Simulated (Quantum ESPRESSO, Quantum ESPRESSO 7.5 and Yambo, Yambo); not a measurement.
## A GW chain in Yambo: AgBr (Fm-3m)

Aim: the G0W0 gap of AgBr (Fm-3m) on PBE, step by step.

Method: PBE and many-body steps on it, plane waves, in Quantum ESPRESSO 7.5 and Yambo 5.3.0.

The database entry behind the starting cell differs from later determinations by our own check (about 0.6 % short of the room-temperature cell), so it need not match the best structure at ambient conditions.

## Step 1: The structure

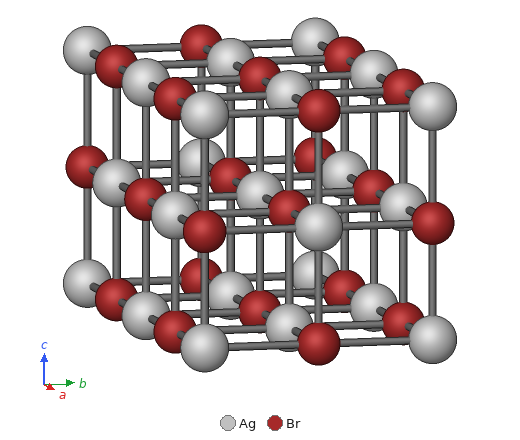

Start, viewed slightly off an axis; silver light grey, bromine red. 2×1×1 cells are drawn. This picture shows the conventional cell, with its axes. Some periodic images of atoms are drawn too.

The cell and positions come from the Crystallography Open Database and are kept as given unless a step says otherwise.

## Step 2: Ground state

This step: Quantum ESPRESSO 7.5; DFT, PBE, plane waves, norm-conserving pseudopotentials.

The ground-state density comes first.

pw.in

```
&control
  calculation = 'scf'
  prefix = 'x'
  outdir = 'o'
  pseudo_dir = 'pseudo'
/
&system
  ibrav = 0
  nat = 2
  ntyp = 2
  ecutwfc = 76.0
  nbnd = 23
  force_symmorphic = .true.
/
&electrons
  conv_thr = 1e-10
  electron_maxstep = 80
  mixing_beta = 0.5
/
ATOMIC_SPECIES
  Ag 107.87 Ag.upf
  Br 79.904 Br.upf
CELL_PARAMETERS angstrom
  -0.0000000000 2.8701500000 2.8701500000
  2.8701500000 0.0000000000 2.8701500000
  2.8701500000 2.8701500000 0.0000000000
ATOMIC_POSITIONS crystal
  Ag 0.0000000000 0.0000000000 0.0000000000
  Br 0.5000000000 0.5000000000 0.5000000000
K_POINTS automatic
  6 6 6 0 0 0
```

Run with:

```
$ OMP_NUM_THREADS=1 mpirun -n 4 pw.x -nk 4 -in pw.in > pw.out
```

The log of the run:

```text
Program PWSCF v.7.5 starts

     This program is part of the open-source Quantum ESPRESSO suite
     for quantum simulation of materials; please cite
         "P. Giannozzi et al., J. Phys.:Condens. Matter 21 395502 (2009);
         "P. Giannozzi et al., J. Phys.:Condens. Matter 29 465901 (2017);
         "P. Giannozzi et al., J. Chem. Phys. 152 154105 (2020);
     in publications or presentations arising from this work. More details at
     Message from routine setup:
     using ibrav=0 with symmetry is DISCOURAGED, use correct ibrav instead

     G-vector sticks info

     bravais-lattice index     =            0
     lattice parameter (alat)  =       7.6704  a.u.
     unit-cell volume          =     319.1100 (a.u.)^3
     number of atoms/cell      =            2
     number of atomic types    =            2
     number of electrons       =        36.00
     number of Kohn-Sham states=           23
     kinetic-energy cutoff     =      76.0000  Ry
     charge density cutoff     =     304.0000  Ry
     scf convergence threshold =      1.0E-10
     mixing beta               =       0.5000
     number of iterations used =            8  plain     mixing
     Exchange-correlation= PBE
                           (   1   4   3   4   0   0   0)

     celldm(1)=   7.670408  celldm(2)=   0.000000  celldm(3)=   0.000000
     celldm(4)=   0.000000  celldm(5)=   0.000000  celldm(6)=   0.000000

     crystal axes: (cart. coord. in units of alat)
               a(1) = (  -0.000000   0.707107   0.707107 )
               a(2) = (   0.707107   0.000000   0.707107 )
               a(3) = (   0.707107   0.707107   0.000000 )

     reciprocal axes: (cart. coord. in units 2 pi/alat)
               b(1) = ( -0.707107  0.707107  0.707107 )
               b(2) = (  0.707107 -0.707107  0.707107 )
               b(3) = (  0.707107  0.707107 -0.707107 )
     Pseudo is Norm-conserving + core correction, Zval = 19.0
     Generated using ONCVPSP code by D. R. Hamann
     Using radial grid of 1538 points,  6 beta functions with:
     Pseudo is Norm-conserving + core correction, Zval = 17.0
     Generated using ONCVPSP code by D. R. Hamann
     Using radial grid of 1098 points,  6 beta functions with:
     Ag               19.00   107.87000     Ag( 1.00)
     Br               17.00    79.90400     Br( 1.00)

     48 Sym. Ops., with inversion, found

   Cartesian axes

     site n.     atom                  positions (alat units)
         1        Ag     tau(   1) = (   0.0000000   0.0000000   0.0000000  )
         2        Br     tau(   2) = (   0.7071068   0.7071068   0.7071068  )

     number of k points=    16
                       cart. coord. in units 2pi/alat
        k(    1) = (   0.0000000   0.0000000   0.0000000), wk =   0.0092593
        k(    2) = (   0.1178511   0.1178511  -0.1178511), wk =   0.0740741
        k(    3) = (   0.2357023   0.2357023  -0.2357023), wk =   0.0740741
        k(    4) = (  -0.3535534  -0.3535534   0.3535534), wk =   0.0370370
        k(    5) = (   0.2357023   0.0000000  -0.0000000), wk =   0.0555556
        k(    6) = (   0.3535534   0.1178511  -0.1178511), wk =   0.2222222
        k(    7) = (  -0.2357023  -0.4714045   0.4714045), wk =   0.2222222
        k(    8) = (  -0.1178511  -0.3535534   0.3535534), wk =   0.2222222
        k(    9) = (   0.0000000  -0.2357023   0.2357023), wk =   0.1111111
        k(   10) = (   0.4714045   0.0000000  -0.0000000), wk =   0.0555556
     [... 4 further rows ...]
        k(   15) = (  -0.1178511  -0.3535534   0.5892557), wk =   0.2222222
        k(   16) = (  -0.7071068   0.2357023   0.0000000), wk =   0.1111111

     Dense  grid:    28571 G-vectors     FFT dimensions: (  45,  45,  45)

     Initial potential from superposition of free atoms

     starting charge      35.9995, renormalised to      36.0000
     Starting wfcs are   19 randomized atomic wfcs +    4 random wfcs

     per-process dynamical memory:    25.1 Mb

     Self-consistent Calculation

     iteration #  1     ecut=    76.00 Ry     beta= 0.50

     Threshold (ethr) on eigenvalues was too large:
     Diagonalizing with lowered threshold

     total energy              =    -580.82680098 Ry
     estimated scf accuracy    <       0.02615972 Ry

     iteration #  2     ecut=    76.00 Ry     beta= 0.50

     total energy              =    -580.83395694 Ry
     estimated scf accuracy    <       0.00490549 Ry

     iteration #  3     ecut=    76.00 Ry     beta= 0.50

     total energy              =    -580.83484537 Ry
     estimated scf accuracy    <       0.00030269 Ry

     iteration #  4     ecut=    76.00 Ry     beta= 0.50

     total energy              =    -580.83487741 Ry
     estimated scf accuracy    <       0.00002288 Ry

     iteration #  5     ecut=    76.00 Ry     beta= 0.50

     total energy              =    -580.83487989 Ry
     estimated scf accuracy    <       0.00000155 Ry

     iteration #  6     ecut=    76.00 Ry     beta= 0.50

     total energy              =    -580.83488009 Ry
     estimated scf accuracy    <       0.00000002 Ry

     iteration #  7     ecut=    76.00 Ry     beta= 0.50

     total energy              =    -580.83488009 Ry
     estimated scf accuracy    <          2.1E-09 Ry

     iteration #  8     ecut=    76.00 Ry     beta= 0.50

     total energy              =    -580.83488010 Ry
     estimated scf accuracy    <          4.3E-10 Ry

     iteration #  9     ecut=    76.00 Ry     beta= 0.50

     End of self-consistent calculation

          k = 0.0000 0.0000 0.0000 (  3527 PWs)   bands (ev):

   -80.4270 -50.9589 -50.9589 -50.9585 -50.9585 -50.9585 -43.9487 -43.9487
   -43.9487  -5.3666   6.9216   6.9216   6.9216   6.9227   6.9227   7.7856
     7.7856   7.7856  10.3900  19.6462  19.6462  19.6462  20.8980

          k = 0.1179 0.1179-0.1179 (  3593 PWs)   bands (ev):

   -80.4272 -50.9590 -50.9590 -50.9585 -50.9585 -50.9585 -43.9491 -43.9488
   -43.9488  -5.2618   6.2563   6.3391   6.3391   6.9953   6.9953   7.3900
     8.4883   8.4883  11.7010  17.7741  18.8737  18.8737  20.6941

          k = 0.2357 0.2357-0.2357 (  3561 PWs)   bands (ev):

   -80.4270 -50.9590 -50.9590 -50.9585 -50.9585 -50.9585 -43.9499 -43.9489
   -43.9489  -5.0376   4.9735   5.7538   5.7538   7.1486   7.1486   7.4761
     9.3457   9.3457  13.2167  16.3783  17.1865  17.1865  21.0683

          k =-0.3536-0.3536 0.3536 (  3582 PWs)   bands (ev):

     [... further k-points ...]

     highest occupied, lowest unoccupied level (ev):     9.7176   10.3900

!    total energy              =    -580.83488010 Ry
     estimated scf accuracy    <          1.4E-11 Ry

     The total energy is the sum of the following terms:
     one-electron contribution =    -313.98120561 Ry
     hartree contribution      =     163.67628715 Ry
     xc contribution           =     -90.90372791 Ry
     ewald contribution        =    -339.62623373 Ry

     convergence has been achieved in   9 iterations

     XML data file, charge density, pseudopotentials, collected wavefunctions

=------------------------------------------------------------------------------=
   JOB DONE.
=------------------------------------------------------------------------------=
```

Wall time 7.2 s (4 MPI ranks of Arm Neoverse V1, shared host); peak memory 0.27 GiB.

This step gave:

```yaml
total_energy: -7902.6611 eV
gap: 0.6724 eV
k_of_the_valence_top: 0, 0, -0.5
k_of_the_conduction_bottom: 0, 0, 0
least_direct_gap: 2.604 eV
```

The gap is indirect, with the least direct gap 1.93 eV higher.

## Step 3: Bands along the symmetry lines

The cheap functional maps the bands first; the places of the edges decide which points the dearer methods must see.

pw.in

```
&control
  calculation = 'bands'
  prefix = 'x'
  outdir = 'o'
  pseudo_dir = 'pseudo'
/
&system
  ibrav = 0
  nat = 2
  ntyp = 2
  ecutwfc = 76.0
  nbnd = 24
  force_symmorphic = .true.
/
&electrons
  conv_thr = 1e-9
  electron_maxstep = 80
  diago_full_acc = .true.
  diago_thr_init = 5e-6
/
ATOMIC_SPECIES
  Ag 107.87 Ag.upf
  Br 79.904 Br.upf
CELL_PARAMETERS angstrom
  -0.0000000000 2.8701500000 2.8701500000
  2.8701500000 0.0000000000 2.8701500000
  2.8701500000 2.8701500000 0.0000000000
ATOMIC_POSITIONS crystal
  Ag 0.0000000000 0.0000000000 0.0000000000
  Br 0.5000000000 0.5000000000 0.5000000000
K_POINTS crystal
  50
  0.00000000 0.00000000 0.00000000 1
  0.06250000 0.00000000 0.06250000 1
  0.12500000 0.00000000 0.12500000 1
  0.18750000 0.00000000 0.18750000 1
  0.25000000 0.00000000 0.25000000 1
  0.31250000 0.00000000 0.31250000 1
  0.37500000 0.00000000 0.37500000 1
  0.43750000 0.00000000 0.43750000 1
  0.50000000 0.00000000 0.50000000 1
  0.51562500 0.03125000 0.51562500 1
  0.53125000 0.06250000 0.53125000 1
  0.54687500 0.09375000 0.54687500 1
  0.56250000 0.12500000 0.56250000 1
  0.57812500 0.15625000 0.57812500 1
  0.59375000 0.18750000 0.59375000 1
  0.60937500 0.21875000 0.60937500 1
  0.62500000 0.25000000 0.62500000 1
  0.37500000 0.37500000 0.75000000 1
  0.32812500 0.32812500 0.65625000 1
  0.28125000 0.28125000 0.56250000 1
  0.23437500 0.23437500 0.46875000 1
  0.18750000 0.18750000 0.37500000 1
  0.14062500 0.14062500 0.28125000 1
  0.09375000 0.09375000 0.18750000 1
  0.04687500 0.04687500 0.09375000 1
  0.00000000 0.00000000 0.00000000 1
  0.06250000 0.06250000 0.06250000 1
  0.12500000 0.12500000 0.12500000 1
  0.18750000 0.18750000 0.18750000 1
  0.25000000 0.25000000 0.25000000 1
  0.31250000 0.31250000 0.31250000 1
  0.37500000 0.37500000 0.37500000 1
  0.43750000 0.43750000 0.43750000 1
  0.50000000 0.50000000 0.50000000 1
  0.50000000 0.46875000 0.53125000 1
  0.50000000 0.43750000 0.56250000 1
  0.50000000 0.40625000 0.59375000 1
  0.50000000 0.37500000 0.62500000 1
  0.50000000 0.34375000 0.65625000 1
  0.50000000 0.31250000 0.68750000 1
  0.50000000 0.28125000 0.71875000 1
  0.50000000 0.25000000 0.75000000 1
  0.50000000 0.21875000 0.71875000 1
  0.50000000 0.18750000 0.68750000 1
  0.50000000 0.15625000 0.65625000 1
  0.50000000 0.12500000 0.62500000 1
  0.50000000 0.09375000 0.59375000 1
  0.50000000 0.06250000 0.56250000 1
  0.50000000 0.03125000 0.53125000 1
  0.50000000 0.00000000 0.50000000 1
```

The log of the run:

```text
[banner, memory and clock lines left out]
Program PWSCF v.7.5 starts

     Atomic positions and unit cell read from directory:
     o/x.save/

     Message from routine setup:
     using ibrav=0 with symmetry is DISCOURAGED, use correct ibrav instead

     G-vector sticks info

     bravais-lattice index     =            0
     lattice parameter (alat)  =       7.6704  a.u.
     unit-cell volume          =     319.1100 (a.u.)^3
     number of atoms/cell      =            2
     number of atomic types    =            2
     number of electrons       =        36.00
     number of Kohn-Sham states=           24
     kinetic-energy cutoff     =      76.0000  Ry
     charge density cutoff     =     304.0000  Ry
     Exchange-correlation= PBE
                           (   1   4   3   4   0   0   0)

     celldm(1)=   7.670408  celldm(2)=   0.000000  celldm(3)=   0.000000
     celldm(4)=   0.000000  celldm(5)=   0.000000  celldm(6)=   0.000000

     crystal axes: (cart. coord. in units of alat)
               a(1) = (  -0.000000   0.707107   0.707107 )
               a(2) = (   0.707107   0.000000   0.707107 )
               a(3) = (   0.707107   0.707107   0.000000 )

     reciprocal axes: (cart. coord. in units 2 pi/alat)
               b(1) = ( -0.707107  0.707107  0.707107 )
               b(2) = (  0.707107 -0.707107  0.707107 )
               b(3) = (  0.707107  0.707107 -0.707107 )
     Pseudo is Norm-conserving + core correction, Zval = 19.0
     Generated using ONCVPSP code by D. R. Hamann
     Using radial grid of 1538 points,  6 beta functions with:
     Pseudo is Norm-conserving + core correction, Zval = 17.0
     Generated using ONCVPSP code by D. R. Hamann
     Using radial grid of 1098 points,  6 beta functions with:
     Ag               19.00   107.87000     Ag( 1.00)
     Br               17.00    79.90400     Br( 1.00)

     48 Sym. Ops., with inversion, found

   Cartesian axes

     site n.     atom                  positions (alat units)
         1        Ag     tau(   1) = (   0.0000000   0.0000000   0.0000000  )
         2        Br     tau(   2) = (   0.7071068   0.7071068   0.7071068  )

     number of k points=    50
                       cart. coord. in units 2pi/alat
        k(    1) = (   0.0000000   0.0000000   0.0000000), wk =   0.0400000
        k(    2) = (   0.0000000   0.0883883   0.0000000), wk =   0.0400000
        k(    3) = (   0.0000000   0.1767767   0.0000000), wk =   0.0400000
[...]
[... 38 further rows ...]
        k(   49) = (   0.0441942   0.7071068   0.0000000), wk =   0.0400000
        k(   50) = (   0.0000000   0.7071068   0.0000000), wk =   0.0400000

     Dense  grid:    28571 G-vectors     FFT dimensions: (  45,  45,  45)

     The potential is recalculated from file :
     o/x.save/charge-density

     Starting wfcs are   19 randomized atomic wfcs +    5 random wfcs

     Band Structure Calculation

     End of band structure calculation

          k = 0.0000 0.0000 0.0000 (  3527 PWs)   bands (ev):

   -80.4270 -50.9589 -50.9589 -50.9585 -50.9585 -50.9585 -43.9487 -43.9487
   -43.9487  -5.3666   6.9216   6.9216   6.9216   6.9226   6.9226   7.7856
     7.7856   7.7856  10.3900  19.6462  19.6462  19.6462  20.8980  21.5270

          k = 0.0000 0.0884 0.0000 (  3587 PWs)   bands (ev):

[...]
k = 0.0000 0.1768 0.0000 (  3591 PWs)   bands (ev):

[...]
k =-0.0000 0.2652 0.0000 (  3583 PWs)   bands (ev):

[...]
k = 0.0000 0.4419-0.0000 (  3559 PWs)   bands (ev):

[...]
k =-0.0000 0.5303 0.0000 (  3547 PWs)   bands (ev):

[...]
k = 0.0000 0.6187-0.0000 (  3559 PWs)   bands (ev):

[...]
k = 0.4640 0.4640-0.0000 (  3578 PWs)   bands (ev):

[...]
k = 0.3315 0.3315-0.0000 (  3561 PWs)   bands (ev):

[...]
k = 0.3094 0.7071-0.0000 (  3576 PWs)   bands (ev):

[...]
k = 0.2210 0.7071-0.0000 (  3576 PWs)   bands (ev):

[...]
k = 0.1768 0.7071-0.0000 (  3560 PWs)   bands (ev):

[...]
k = 0.0442 0.7071 0.0000 (  3558 PWs)   bands (ev):

[...]
k = 0.0000 0.7071 0.0000 (  3572 PWs)   bands (ev):

[...]
-43.9494  -4.8887   5.4380   6.6483   6.8811   6.8811   7.0829   7.3319
     7.3319   7.4335  11.3211  16.7790  18.7866  20.7737  20.7737  24.6711

     XML data file, pseudopotentials, collected wavefunctions
```

Wall time 5.6 s (4 MPI ranks); peak memory 0.22 GiB.

Numbers from this step:

```yaml
gap: 0.6724 eV
k_of_the_valence_top: 0.5, 0.5, 0.5
k_of_the_conduction_bottom: 0, 0, 0
least_direct_gap: 2.604 eV
```

The gap is 0.672 eV, as in the run before at this level.

Electronic bands along the path, in eV, zero at the top of the highest filled band:

```tsv
point	band 15	band 16	band 17	band 18	band 19	band 20	band 21	band 22
Γ	-2.79	-1.93	-1.93	-1.93	0.67	9.93	9.93	9.93
X	-2.63	-2.39	-2.39	-2.28	1.60	7.06	9.07	11.06
U	-2.44	-2.22	-2.02	-1.21	2.97	6.84	8.24	9.19
jump to K	-2.44	-2.22	-2.02	-1.21	2.97	6.84	8.24	9.19
Γ	-2.79	-1.93	-1.93	-1.93	0.67	9.93	9.93	9.93
L	-2.49	-2.15	0.00	0.00	3.74	6.59	6.77	6.77
W	-2.37	-2.29	-2.29	-1.53	3.79	7.15	7.68	7.68
X	-2.63	-2.39	-2.39	-2.28	1.60	7.06	9.07	11.06
```

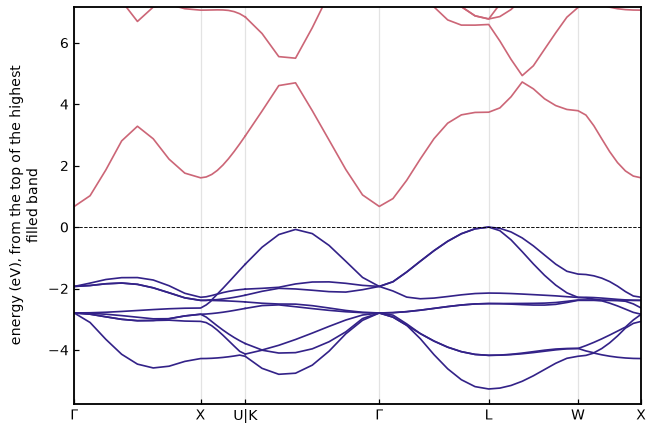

Electronic bands along the path; lines of filled and empty bands in two colours.

## Step 4: Empty states on the mesh, 4×4×4 mesh, 215 bands

The sums over transitions need many empty states on a uniform mesh; this step solves for them.

pw.in

```
&control
  calculation = 'nscf'
  prefix = 'x'
  outdir = 'o'
  pseudo_dir = 'pseudo'
/
&system
  ibrav = 0
  nat = 2
  ntyp = 2
  ecutwfc = 76.0
  nbnd = 215
  force_symmorphic = .true.
/
&electrons
  conv_thr = 1e-9
  electron_maxstep = 80
  diago_full_acc = .true.
  diago_thr_init = 5e-6
/
ATOMIC_SPECIES
  Ag 107.87 Ag.upf
  Br 79.904 Br.upf
CELL_PARAMETERS angstrom
  -0.0000000000 2.8701500000 2.8701500000
  2.8701500000 0.0000000000 2.8701500000
  2.8701500000 2.8701500000 0.0000000000
ATOMIC_POSITIONS crystal
  Ag 0.0000000000 0.0000000000 0.0000000000
  Br 0.5000000000 0.5000000000 0.5000000000
K_POINTS automatic
  4 4 4 0 0 0
```

The log of the run:

```text
[banner, memory and clock lines left out]
Program PWSCF v.7.5 starts

     Atomic positions and unit cell read from directory:
     o/x.save/

     Message from routine setup:
     using ibrav=0 with symmetry is DISCOURAGED, use correct ibrav instead

     G-vector sticks info

     bravais-lattice index     =            0
     lattice parameter (alat)  =       7.6704  a.u.
     unit-cell volume          =     319.1100 (a.u.)^3
     number of atoms/cell      =            2
     number of atomic types    =            2
     number of electrons       =        36.00
     number of Kohn-Sham states=          215
     kinetic-energy cutoff     =      76.0000  Ry
     charge density cutoff     =     304.0000  Ry
     Exchange-correlation= PBE
                           (   1   4   3   4   0   0   0)

     celldm(1)=   7.670408  celldm(2)=   0.000000  celldm(3)=   0.000000
     celldm(4)=   0.000000  celldm(5)=   0.000000  celldm(6)=   0.000000

     crystal axes: (cart. coord. in units of alat)
               a(1) = (  -0.000000   0.707107   0.707107 )
               a(2) = (   0.707107   0.000000   0.707107 )
               a(3) = (   0.707107   0.707107   0.000000 )

     reciprocal axes: (cart. coord. in units 2 pi/alat)
               b(1) = ( -0.707107  0.707107  0.707107 )
               b(2) = (  0.707107 -0.707107  0.707107 )
               b(3) = (  0.707107  0.707107 -0.707107 )
     Pseudo is Norm-conserving + core correction, Zval = 19.0
     Generated using ONCVPSP code by D. R. Hamann
     Using radial grid of 1538 points,  6 beta functions with:
     Pseudo is Norm-conserving + core correction, Zval = 17.0
     Generated using ONCVPSP code by D. R. Hamann
     Using radial grid of 1098 points,  6 beta functions with:
     Ag               19.00   107.87000     Ag( 1.00)
     Br               17.00    79.90400     Br( 1.00)

     48 Sym. Ops., with inversion, found

   Cartesian axes

     site n.     atom                  positions (alat units)
         1        Ag     tau(   1) = (   0.0000000   0.0000000   0.0000000  )
         2        Br     tau(   2) = (   0.7071068   0.7071068   0.7071068  )

     number of k points=     8
                       cart. coord. in units 2pi/alat
        k(    1) = (   0.0000000   0.0000000   0.0000000), wk =   0.0312500
        k(    2) = (   0.1767767   0.1767767  -0.1767767), wk =   0.2500000
        k(    3) = (  -0.3535534  -0.3535534   0.3535534), wk =   0.1250000
[...]
k(    7) = (  -0.7071068   0.0000000   0.0000000), wk =   0.0937500
        k(    8) = (  -0.7071068   0.3535534   0.0000000), wk =   0.1875000

     Dense  grid:    28571 G-vectors     FFT dimensions: (  45,  45,  45)

     The potential is recalculated from file :
     o/x.save/charge-density

     Starting wfcs are   19 randomized atomic wfcs +  196 random wfcs

     Band Structure Calculation

     End of band structure calculation

          k = 0.0000 0.0000 0.0000 (  3527 PWs)   bands (ev):

   -80.4270 -50.9589 -50.9589 -50.9585 -50.9585 -50.9585 -43.9487 -43.9487
   -43.9487  -5.3666   6.9216   6.9216   6.9216   6.9226   6.9226   7.7856
     7.7856   7.7856  10.3900  19.6462  19.6462  19.6462  20.8980  21.5270
[...]
[... 15 further rows ...]
[...]
153.3908 153.8437 154.3350 154.6035 154.6035 154.6035 156.4682

          k = 0.1768 0.1768-0.1768 (  3590 PWs)   bands (ev):

[...]
[... 15 further rows ...]
[...]
147.9255 152.1671 152.1671 152.2834 152.4173 152.4173 155.1560

          k =-0.3536-0.3536 0.3536 (  3582 PWs)   bands (ev):

[...]
66.8888  67.6590  68.1242  68.7897  69.2319  69.2319  71.0270  71.0270
     [... 15 further rows ...]
   145.7402 145.7642 145.7642 146.5277 146.6961 146.6961 147.2280 147.2905
   147.2905 148.7367 149.9737 149.9737 150.7822 150.7822 152.7159

          k = 0.3536 0.0000 0.0000 (  3591 PWs)   bands (ev):

     [... further k-points ...]

     highest occupied, lowest unoccupied level (ev):     9.7176   10.3900

     XML data file, pseudopotentials, collected wavefunctions
```

Elapsed: 18 s, on 4 MPI ranks; peak memory 0.46 GiB; 71 s of CPU time.

This step gave:

* gap: 0.6724 eV
* k of the valence top: 0, 0, -0.5
* k of the conduction bottom: 0, 0, 0
* least direct gap: 2.604 eV
* k points computed: 8
* lowest point of the top converged band, above the valence top: 140.4451 eV

On this mesh the gap is 0.672 eV.

(Part 1 of 2 ends here.)

[Paths, hosts, dates, memory and timing lines, banners, echoed tables and standing remarks are left out of the program output.]

[Logs are printed without paths, hosts, clocks, repeated set-up lines and the standing remarks that a program may print on its own settings, such as how far it seeks lower states.]

[Runs of the session that timed out or met a known fault of the program may be left out.]

[Hosts, paths, dates, database ids (printed as entryN), source tags and the programs' standing remarks are cut or masked in the printed files.]
